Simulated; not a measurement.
## LaVSe$_{2}$O: single-point calculation (part 1 of 3)

System: LaVSe$_{2}$O (30 atoms in the cell).
Method: DFT PBEsol, scalar-relativistic, plane waves, PAW, spin-polarised.

The structure derives from an entry of the Crystallography Open Database. It belongs to a series of runs on one base structure; here: all 6 sites taken by La. Figures and captions count atoms from 1; the log counts them from 0 in places.

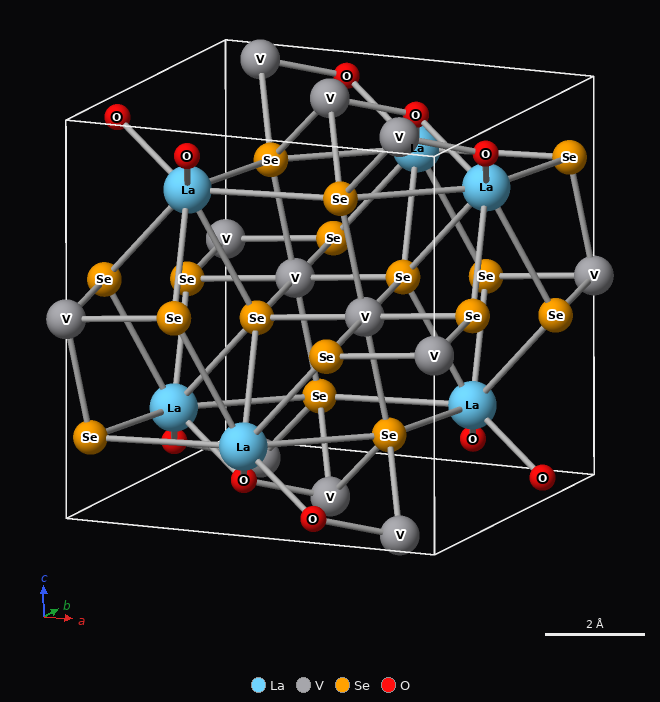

*The structure (ball-and-stick view of the cell of the calculation, seen slightly off an axis). An atom can appear more than once, as a periodic image.*

The input:
```yaml
crystal:
  lattice:
    - [5.7533010809, 5.8194896763, 0.0197967908]
    - [5.7533010809, -5.8194896763, 0.0197967908]
    - [-0.00078467, 0.0, -8.2903853626]
  atoms:
    - { symbol: La, position: [0.2303699508, 0.2303699508, 0.8002848964] }
    - { symbol: La, position: [0.8970366175, 0.5637032841, 0.8002848964] }
    - { symbol: La, position: [0.5637032841, 0.8970366175, 0.8002848964] }
    - { symbol: La, position: [0.7696300492, 0.7696300492, 0.1997151036] }
    - { symbol: La, position: [0.4362967159, 0.1029633825, 0.1997151036] }
    - { symbol: La, position: [0.1029633825, 0.4362967159, 0.1997151036] }
    - { symbol: V, position: [0.5, 0.5, 0.0], spin: 1.51 }
    - { symbol: V, position: [0.1666666667, 0.8333333333, 0.0], spin: 1.51 }
    - { symbol: V, position: [0.8333333333, 0.1666666667, 0.0], spin: 1.51 }
    - { symbol: V, position: [0.0, 0.0, 0.5], spin: 1.96 }
    - { symbol: V, position: [0.6666666667, 0.3333333333, 0.5], spin: 1.96 }
    - { symbol: V, position: [0.3333333333, 0.6666666667, 0.5], spin: 1.96 }
    - { symbol: Se, position: [0.9541804359, 0.9541804359, 0.801590132] }
    - { symbol: Se, position: [0.6208471025, 0.2875137692, 0.801590132] }
    - { symbol: Se, position: [0.2875137692, 0.6208471025, 0.801590132] }
    - { symbol: Se, position: [0.0458195641, 0.0458195641, 0.198409868] }
    - { symbol: Se, position: [0.7124862308, 0.3791528975, 0.198409868] }
    - { symbol: Se, position: [0.3791528975, 0.7124862308, 0.198409868] }
    - { symbol: Se, position: [0.6384210057, 0.6384210057, 0.5358444182] }
    - { symbol: Se, position: [0.3050876724, 0.971754339, 0.5358444182] }
    - { symbol: Se, position: [0.971754339, 0.3050876724, 0.5358444182] }
    - { symbol: Se, position: [0.3615789943, 0.3615789943, 0.4641555818] }
    - { symbol: Se, position: [0.028245661, 0.6949123276, 0.4641555818] }
    - { symbol: Se, position: [0.6949123276, 0.028245661, 0.4641555818] }
    - { symbol: O, position: [0.6635168757, 0.6635168757, 0.9406405492] }
    - { symbol: O, position: [0.3301835424, 0.996850209, 0.9406405492] }
    - { symbol: O, position: [0.996850209, 0.3301835424, 0.9406405492] }
    - { symbol: O, position: [0.3364831243, 0.3364831243, 0.0593594508] }
    - { symbol: O, position: [0.003149791, 0.6698164576, 0.0593594508] }
    - { symbol: O, position: [0.6698164576, 0.003149791, 0.0593594508] }
basis:
  ecutwfc: 420
kpoints:
  mp_grid: { grid: [4, 4, 4] }
hamiltonian:
  xc: pbesol
scf:
  occupations: { method: gaussian, width: 0.05 }
  lower_state_search: "off"
output:
  forces: true
  stress: true
  eigenvalues: true
  populations: true
magnetization:
  spin_polarized: true
```

Hardware: 8 threads of Arm Neoverse V1, 24 GiB of memory available, shared host.

Command:
```bash
dft run input.yaml --threads 8 --pin off --max-ram 14336MiB --backend cpu --events-out ev --progress --plain --runs-dir out
```

What the program printed:
```
La: projections on atomic orbitals take those of the free atom [Kr 4d10] 4f0 5s2 5p6 5d1 6s2, of charge +0.00 (hamiltonian.pseudopotentials.projection_atoms); the dataset's partial waves leave at most 1.9e-5 of an orbital's norm unspanned inside its sphere
Engine: dft, aarch64-unknown-linux-gnu
Pseudopotentials: kind: paw
Pseudopotential: La, paw, valence charge 11, recommended cutoff 420 eV (normal), La.paw
Pseudopotential: V, paw, valence charge 13, recommended cutoff 420 eV (normal), V.paw
Pseudopotential: Se, paw, valence charge 16, recommended cutoff 420 eV (normal), Se.paw
Pseudopotential: O, paw, valence charge 6, recommended cutoff 420 eV (normal), O.paw
Functional definition: PBEsol
  exchange = pbesol_x
  correlation = pbesol_c
Crystal: 30 atoms, lattice volume = 555.145 Å³
Basis set: ecut = 420 eV, 10879 PW (Γ), exchange–correlation on 120×120×120 points (8 copies of the dense FFT grid, shifted against one another)
Bands: 230, of which v1, the nominal top of the filled ones, is band 186 counted from 1 (185 counted from 0)
Symmetry: 12 space group operations
Space group: C2/m (ITA 12), of the structure as read, at distance tolerance 8.2e-5 Å
Magnetic group: BNS 12.58 (UNI 65), of the structure as read, at distance tolerance 8.2e-5 Å
k-points: 24 of 64
Non-local potential: La, projectors of the file, l = 0: 3, l = 1: 2, l = 2: 2, l = 3: 3
Non-local potential: V, projectors of the file, l = 0: 3, l = 1: 2, l = 2: 3, l = 3: 1
Non-local potential: Se, projectors of the file, l = 0: 2, l = 1: 2, l = 2: 3, l = 3: 1
Non-local potential: O, projectors of the file, l = 0: 2, l = 1: 2, l = 2: 1
PAW form: soft (Blöchl's): semilocal exchange-correlation on the pseudo side does not see the compensation charge
PAW frozen core: La, regenerated for the run's functional, and the local potential with it (the file was generated under x = pbe(κ = 0.804, μ = 0.2195149727645171), c = pbe(β = 0.06672455060314922))
PAW frozen core: V, regenerated for the run's functional, and the local potential with it (the file was generated under x = pbe(κ = 0.804, μ = 0.2195149727645171), c = pbe(β = 0.06672455060314922))
PAW frozen core: Se, regenerated for the run's functional, and the local potential with it (the file was generated under x = pbe(κ = 0.804, μ = 0.2195149727645171), c = pbe(β = 0.06672455060314922))
PAW frozen core: O, regenerated for the run's functional, and the local potential with it (the file was generated under x = pbe(κ = 0.804, μ = 0.2195149727645171), c = pbe(β = 0.06672455060314922))
PAW one-centre angular grid: La, 590 points (default); XC on 64 Gauss nodes
PAW one-centre angular grid: V, 590 points (default); XC on 64 Gauss nodes
PAW one-centre angular grid: Se, 590 points (default); XC on 64 Gauss nodes
PAW one-centre angular grid: O, 110 points (default); XC on 64 Gauss nodes
Initial density: superposition of atomic densities (chi_scale 0.1, normalization cell, long waves kept (reshape's long-wave potential 0.47 eV rms))
Starting moments: Σ|m| = 10.41 μB on 6 of 30 sites
Initial wavefunctions: pseudopotential atomic-orbital guess
Functional: x = pbesol(κ = 0.804, μ = 0.12345679012345678), c = pbesol(β = 0.046)
SCF iter   1: F=—  HF=-122799.654211 eV  |F-HF|=—  |Δ(HF+E_count)|=         —  Δρ=9.29e-2 (↑9.29e-2 ↓8.09e-2)  dr2=3.78e2  dr2_m=4.57e0  M=5.583 μB ∫|m|=7.015 μB  β_m=0.30  ethr=3.10e-3  ⟨swp⟩=5.9  Hψ=36780  notcnv=0
preconditioner: auto → Kerker (q_TF=auto, 2.552 Å⁻¹)  [metal: Δε(μ)=0.004 eV  Ē_g=8.935 eV  σ=0.050 eV  W_gap=0.04  n_scr=166 (ndim 8)  ℏωp=21.8 eV  f_vac=0.000  D(μ)=14.56/eV (n_scr^D=90)]
spin=Collinear: Kerker preconditioning applied to the charge; magnetization (m = ρ↑ − ρ↓) channel mixes plain (no charge-response kernel on spin).
SCF iter   2: F=—  HF=-122791.210829 eV  |F-HF|=—  |Δ(HF+E_count)|=    8.44e0  Δρ=1.21e-1 (↑1.21e-1 ↓5.44e-2)  dr2=2.45e2  dr2_m=8.83e0  M=6.191 μB ∫|m|=7.477 μB  β_m=0.30  ethr=3.10e-3  ⟨swp⟩=4.1  Hψ=22836  notcnv=0  defer=1726
SCF iter   3: F=—  HF=-122781.611959 eV  |F-HF|=—  |Δ(HF+E_count)|=    9.60e0  Δρ=6.16e-2 (↑6.16e-2 ↓1.92e-2)  dr2=1.09e2  dr2_m=3.31e0  M=8.157 μB ∫|m|=8.855 μB  β_m=0.30  ethr=3.10e-3  ⟨swp⟩=3.5  Hψ=22633  notcnv=0  defer=1664
SCF iter   4: F=—  HF=-122778.458185 eV  |F-HF|=—  |Δ(HF+E_count)|=    3.15e0  Δρ=2.69e-2 (↑2.69e-2 ↓1.50e-2)  dr2=2.30e1  dr2_m=1.22e0  M=10.460 μB ∫|m|=11.015 μB  β_m=0.30  ethr=3.10e-3  ⟨swp⟩=3.0  Hψ=14814  notcnv=0  defer=1583
SCF iter   5: F=—  HF=-122778.319533 eV  |F-HF|=—  |Δ(HF+E_count)|=   1.39e-1  Δρ=7.04e-2 (↑7.04e-2 ↓1.07e-2)  dr2=5.57e1  dr2_m=5.66e0  M=11.052 μB ∫|m|=12.091 μB  β_m=0.30  ethr=3.10e-3  ⟨swp⟩=3.5  Hψ=20918  notcnv=0  defer=1631
SCF iter   6: F=—  HF=-122777.413967 eV  |F-HF|=—  |Δ(HF+E_count)|=   9.06e-1  Δρ=3.57e-2 (↑3.57e-2 ↓1.03e-2)  dr2=2.04e1  dr2_m=1.95e0  M=11.617 μB ∫|m|=12.328 μB  β_m=0.30  ethr=3.10e-3  ⟨swp⟩=3.6  Hψ=19493  notcnv=0  defer=1539
SCF iter   7: F=—  HF=-122777.176792 eV  |F-HF|=—  |Δ(HF+E_count)|=   2.37e-1  Δρ=1.18e-2 (↑9.72e-3 ↓1.18e-2)  dr2=1.64e0  dr2_m=3.14e-1  M=11.576 μB ∫|m|=12.315 μB  β_m=1.00  ethr=3.10e-3  ⟨swp⟩=3.3  Hψ=18512  notcnv=0  defer=1520
SCF iter   8: F=—  HF=-122777.276744 eV  |F-HF|=—  |Δ(HF+E_count)|=   1.00e-1  Δρ=1.67e-2 (↑1.67e-2 ↓3.94e-3)  dr2=3.65e0  dr2_m=3.92e-1  M=12.053 μB ∫|m|=13.150 μB  β_m=0.30  ethr=4.40e-4  ⟨swp⟩=4.1  Hψ=21448  notcnv=0  defer=1495
SCF iter   9: F=—  HF=-122777.237411 eV  |F-HF|=—  |Δ(HF+E_count)|=   3.93e-2  Δρ=1.30e-2 (↑1.30e-2 ↓3.09e-3)  dr2=1.68e0  dr2_m=2.57e-1  M=12.068 μB ∫|m|=13.387 μB  β_m=0.30  ethr=4.40e-4  ⟨swp⟩=3.8  Hψ=14939  notcnv=0  defer=1479
SCF iter  10: F=—  HF=-122777.243557 eV  |F-HF|=—  |Δ(HF+E_count)|=   6.15e-3  Δρ=3.58e-3 (↑3.58e-3 ↓2.22e-3)  dr2=2.74e-2  dr2_m=3.87e-2  M=12.086 μB ∫|m|=13.390 μB  β_m=1.00  ethr=4.40e-4  ⟨swp⟩=2.9  Hψ=11908  notcnv=0  defer=1476
SCF iter  11: F=—  HF=-122777.258065 eV  |F-HF|=—  |Δ(HF+E_count)|=   1.45e-2  Δρ=4.24e-3 (↑4.24e-3 ↓5.33e-4)  dr2=2.28e-1  dr2_m=2.26e-2  M=12.082 μB ∫|m|=13.481 μB  β_m=0.30  ethr=7.36e-6  ⟨swp⟩=2.6  Hψ=19416  notcnv=0  defer=1473
SCF iter  12: F=—  HF=-122777.268848 eV  |F-HF|=—  |Δ(HF+E_count)|=   1.08e-2  Δρ=3.32e-3 (↑3.32e-3 ↓4.31e-4)  dr2=1.18e-1  dr2_m=1.53e-2  M=12.100 μB ∫|m|=13.582 μB  β_m=0.30  ethr=7.36e-6  ⟨swp⟩=2.6  Hψ=16266  notcnv=0  defer=1472
SCF iter  13: F=—  HF=-122777.275393 eV  |F-HF|=—  |Δ(HF+E_count)|=   6.54e-3  Δρ=2.00e-3 (↑2.00e-3 ↓4.54e-4)  dr2=5.38e-2  dr2_m=5.04e-3  M=12.096 μB ∫|m|=13.583 μB  β_m=0.30  ethr=7.36e-6  ⟨swp⟩=1.7  Hψ=10963  notcnv=0  defer=1472
SCF iter  14: F=—  HF=-122777.278278 eV  |F-HF|=—  |Δ(HF+E_count)|=   2.88e-3  Δρ=5.70e-4 (↑5.70e-4 ↓3.58e-4)  dr2=1.88e-3  dr2_m=8.79e-4  M=12.099 μB ∫|m|=13.588 μB  β_m=1.00  ethr=7.36e-6  ⟨swp⟩=1.4  Hψ=9755  notcnv=0  defer=1472
SCF iter  15: F=—  HF=-122777.279753 eV  |F-HF|=—  |Δ(HF+E_count)|=   1.47e-3  Δρ=4.05e-4 (↑4.05e-4 ↓1.41e-4)  dr2=8.00e-4  dr2_m=3.26e-4  M=12.097 μB ∫|m|=13.610 μB  β_m=0.30  ethr=5.04e-7  ⟨swp⟩=2.0  Hψ=14903  notcnv=0  defer=1472
Mixer restart at iter 15: flushing history
spin-set hold released at iteration 15 (site moments' squared step at or under half its running peak, from the soft ceiling on): the magnetisation degrees of freedom join the quasi-Newton model from the next iteration; the mixer history was flushed
SCF iter  16: F=—  HF=-122777.281073 eV  |F-HF|=—  |Δ(HF+E_count)|=   1.32e-3  Δρ=5.99e-4 (↑5.99e-4 ↓1.33e-4)  dr2=5.62e-3  dr2_m=3.50e-4  M=12.100 μB ∫|m|=13.626 μB  β_m=0.39  ethr=2.15e-7  ⟨swp⟩=2.0  Hψ=12909  notcnv=0  defer=1471
SCF iter  17: F=—  HF=-122777.283271 eV  |F-HF|=—  |Δ(HF+E_count)|=   2.20e-3  Δρ=2.63e-3 (↑2.63e-3 ↓1.30e-4)  dr2=8.40e-2  dr2_m=8.39e-3  M=12.099 μB ∫|m|=13.605 μB  β_m=0.04  ethr=2.15e-7  ⟨swp⟩=2.4  Hψ=18687  notcnv=0  defer=1471  recentre
SCF iter  18: F=—  HF=-122777.281380 eV  |F-HF|=—  |Δ(HF+E_count)|=   1.89e-3  Δρ=2.22e-4 (↑2.22e-4 ↓1.03e-4)  dr2=8.33e-5  dr2_m=1.05e-4  M=12.099 μB ∫|m|=13.624 μB  β_m=0.15  ethr=2.15e-7  ⟨swp⟩=2.1  Hψ=18759  notcnv=0  defer=1471
SCF iter  19: F=—  HF=-122777.281974 eV  |F-HF|=—  |Δ(HF+E_count)|=   5.94e-4  Δρ=1.11e-4 (↑1.11e-4 ↓6.53e-5)  dr2=7.74e-5  dr2_m=1.98e-5  M=12.100 μB ∫|m|=13.635 μB  β_m=0.25  ethr=2.24e-8  ⟨swp⟩=2.3  Hψ=20027  notcnv=0  defer=1471
SCF iter  20: F=—  HF=-122777.282073 eV  |F-HF|=—  |Δ(HF+E_count)|=   9.89e-5  Δρ=8.03e-5 (↑8.03e-5 ↓3.04e-5)  dr2=4.33e-5  dr2_m=9.76e-6  M=12.101 μB ∫|m|=13.643 μB  β_m=0.36  ethr=2.08e-8  ⟨swp⟩=2.0  Hψ=18535  notcnv=0  defer=1471
SCF iter  21: F=—  HF=-122777.282098 eV  |F-HF|=—  |Δ(HF+E_count)|=   2.55e-5  Δρ=2.84e-5 (↑2.84e-5 ↓8.99e-6)  dr2=7.53e-6  dr2_m=9.15e-7  M=12.101 μB ∫|m|=13.645 μB  β_m=0.50  ethr=1.17e-8  ⟨swp⟩=2.0  Hψ=13269  notcnv=0  defer=1471
SCF iter  22: F=—  HF=-122777.282099 eV  |F-HF|=—  |Δ(HF+E_count)|=   4.94e-7  Δρ=1.26e-5 (↑1.26e-5 ↓4.86e-6)  dr2=1.14e-6  dr2_m=2.32e-7  M=12.101 μB ∫|m|=13.646 μB  β_m=0.75  ethr=2.02e-9  ⟨swp⟩=2.0  Hψ=15536  notcnv=0  defer=1471
SCF iter  23: F=—  HF=-122777.282099 eV  |F-HF|=—  |Δ(HF+E_count)|=   2.23e-9  Δρ=9.96e-6 (↑9.96e-6 ↓2.03e-6)  dr2=1.29e-6  dr2_m=1.24e-7  M=12.101 μB ∫|m|=13.647 μB  β_m=0.71  ethr=3.06e-10  ⟨swp⟩=2.4  Hψ=18369  notcnv=0  defer=1471
SCF iter  24: F=—  HF=-122777.282099 eV  |F-HF|=—  |Δ(HF+E_count)|=   1.48e-8  Δρ=8.81e-6 (↑8.81e-6 ↓9.06e-7)  dr2=1.20e-6  dr2_m=8.78e-8  M=12.101 μB ∫|m|=13.647 μB  β_m=0.60  ethr=3.06e-10  ⟨swp⟩=1.7  Hψ=9638  notcnv=0  defer=1471
SCF iter  25: F=—  HF=-122777.282099 eV  |F-HF|=—  |Δ(HF+E_count)|=   1.88e-8  Δρ=2.25e-6 (↑2.25e-6 ↓4.75e-7)  dr2=1.00e-7  dr2_m=5.56e-9  M=12.101 μB ∫|m|=13.647 μB  β_m=0.54  ethr=3.06e-10  ⟨swp⟩=1.0  Hψ=9565  notcnv=0  defer=1471
SCF iter  26: F=-122777.282099 eV  HF=-122777.282099 eV  |F-HF|=1.59e-9  |Δ(HF+E_count)|=   2.26e-9  Δρ=4.32e-7 (↑4.32e-7 ↓2.39e-7)  dr2=2.74e-9  dr2_m=2.62e-10  M=12.101 μB ∫|m|=13.647 μB  ethr=2.69e-11  ⟨swp⟩=11.7  Hψ=48956  notcnv=0
SCF 1 converged in 26 iterations: F = -122777.282099 eV  dr2 = 2.74e-9
  greatest PAW one-centre occupation: 1.000 electrons in one spin orbital (limit 2), on the Se atom at site 20 (counted from 0), in its partial waves of l = 2
```

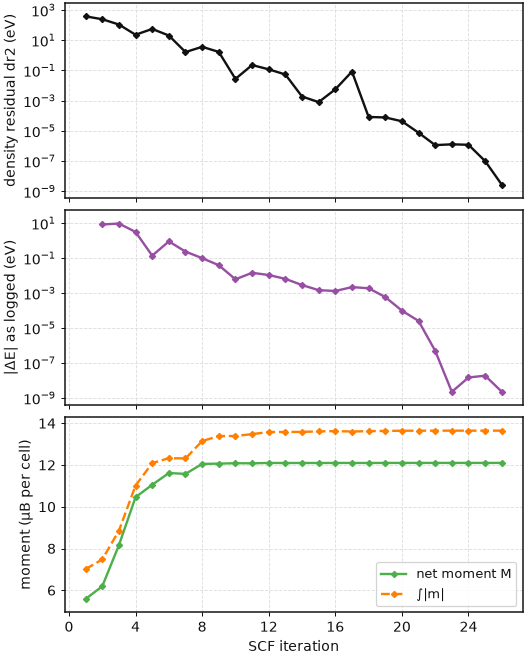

*Convergence of the self-consistent field: density residual dr2, size of the energy change and magnetic moment against the SCF iteration.*

The residual falls unevenly and jumps up by a factor of two or more 5 times on the way down. The net moment goes from 5.6 to 12.1 μB per cell.

Time and hardware: the PBEsol single point behind this (30 atoms in its input) took 3.4 min of wall time on 8 threads of Arm Neoverse V1. The machine was shared with other jobs. The program was a development build.
